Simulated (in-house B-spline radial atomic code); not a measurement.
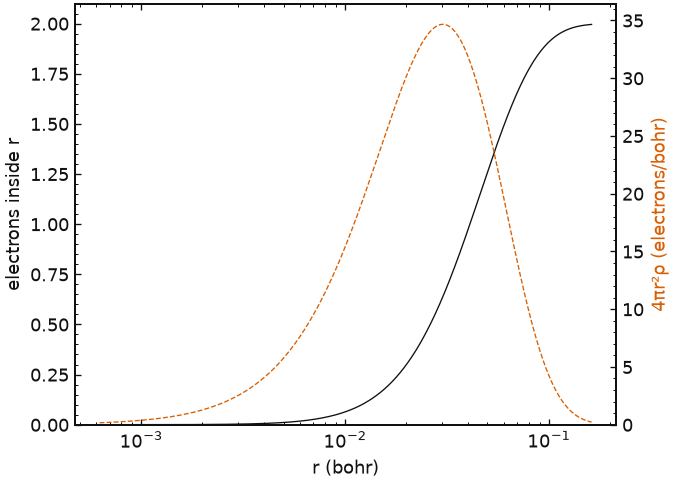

System: Ge³⁰⁺ (Z = 32, 2 electrons), configuration 1s2. Method: scalar-relativistic (spin-free one-electron X2C) B97-1, spin-polarised, spherical fractional occupations, Fermi nucleus, basis-set limit; computed with an in-house B-spline radial code. Radial functions and radii carry no picture-change correction.

The plot shows the number of electrons inside radius r (solid) and the radial density 4πr²ρ (dashed).

### Read the plot.

The count levels off at 2 electrons. Half of them lie within 0.0410 bohr, 90 % within 0.0827 bohr and 99 % within 0.132 bohr. The radial density has a single maximum, so no shell boundary shows.

The run behind this took 0.09 s on one thread (processor not recorded).
